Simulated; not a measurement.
# Single-point calculation, with input and output: CH₂SSi

CH₂SSi, computed with RKS wB97M-V/def2-TZVPP.

The geometry comes from this level: PBE0-D4/def2-TZVP.

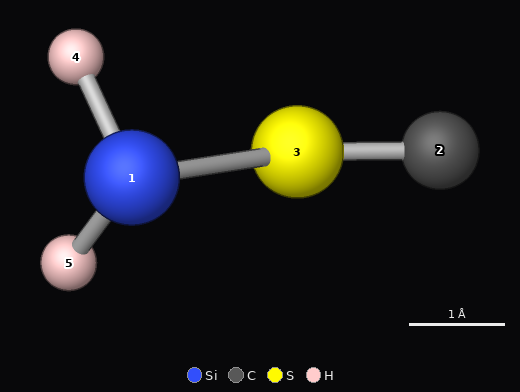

The structure as given in the input (ball-and-stick view, seen at a tilt; atoms are numbered from 1 in the order of the input). Bond lengths as drawn: C–S 1.54 Å, H–Si 1.52 Å and S–Si 2.41 Å.

Input
```yaml
crystal:
  periodic: [false, false, false]
  atoms:
    - {symbol: Si, position_ang: [0.325865, 0.776977, -0.990938]}
    - {symbol: C, position_ang: [0.714597, -2.112357, 1.463207]}
    - {symbol: S, position_ang: [0.130086, -0.883247, 0.741515]}
    - {symbol: H, position_ang: [-1.123593, 0.442367, -1.306867]}
    - {symbol: H, position_ang: [-0.046955, 1.776270, 0.093093]}
basis:
  gaussian: {orbitals: def2-TZVPP}
hamiltonian: {xc: {name: wB97M-V}}
```

Run as:
```bash
dft run in.yaml --threads 2 --pin off --events-out ev --progress --plain --max-ram 4352MiB
```

Log
```
Functional definition: wB97M-V
  name "wB97M-V"
  cite "Mardirossian & Head-Gordon, J. Chem. Phys. 144, 214110 (2016) doi:10.1063/1.4952647"
  cite "Becke, J. Chem. Phys. 107, 8554 (1997) doi:10.1063/1.475007"
  cite "Vydrov & Van Voorhis, J. Chem. Phys. 133, 244103 (2010) doi:10.1063/1.3521275"
  # Of w^i u^j: cxij and so on, Table III.
  parameter omega = 0.3/bohr
  parameter cx = 0.15
  parameter cx01 = 1.007
  parameter cx10 = 0.259
  parameter css00 = 0.443
  parameter css04 = -1.437
  parameter css10 = -4.535
  parameter css20 = -3.390
  parameter css43 = 4.278
  parameter cos00 = 1.000
  parameter cos10 = 1.358
  parameter cos20 = 2.924
  parameter cos21 = -8.812
  parameter cos60 = -1.390
  parameter cos61 = 9.142
  parameter b = 6.0
  parameter c = 0.01
  gx(w, u) = 1 - cx + cx01*u + cx10*w
  gss(w, u) = css00 + css04*u^4 + css10*w + css20*w^2 + css43*w^4*u^3
  gos(w, u) = cos00 + cos10*w + (cos20 + cos21*u)*w^2 + (cos60 + cos61*u)*w^6
  exchange = spin_sum(e_x_unif_sr(omega)*gx(b97_w, b97_u_x)) + cx*exact_x_sr(omega) + exact_x_lr(omega)
  correlation = spin_sum(e_c_pw_mod_same_spin*gss(b97_w, b97_u_same))
      + integral(e_c_pw_mod_opposite_spin*gos(b97_w_opposite, b97_u_opposite)) + vv10(b, c)
880 factors; their error is unknown
177 factors; integrals over basis functions are off by at most 1.5e-5 eV
mean field evaluation 1: about -19776.3519 eV, gradient 1.7e1 eV
mean field evaluation 2: about -19776.2624 eV, gradient 2.0e1 eV
mean field evaluation 4: about -19777.2348 eV, gradient 7.1e-1 eV
mean field evaluation 8: about -19777.2450 eV, gradient 4.1e-2 eV
mean field evaluation 16: about -19777.2520 eV, gradient 2.0e-4 eV
mean field -19777.25196942 eV, -726.8006043731 hartree, gradient 8.6e-5 eV, S^2 0.000000; 0 other end points of the search recorded, 0 dependent functions left out
reference -19777.25201260 eV, -726.8006059603 hartree; 19, 19 occupied and 124, 124 virtual orbitals, 880 factors
Total energy: -19777.25201260 eV, -726.8006059603 hartree
```

Results in brief

| quantity | value |
| --- | --- |
| outcome | converged |
| total energy | −19777.2520 eV |
| SCF solution under orbital rotations | stable |
| hardware | 2 threads of Arm Neoverse V1, 23 GiB of memory available, shared host |
| wall time | 4.9 s (CPU time 9.5 s) |
| peak memory | 0.31 GiB |
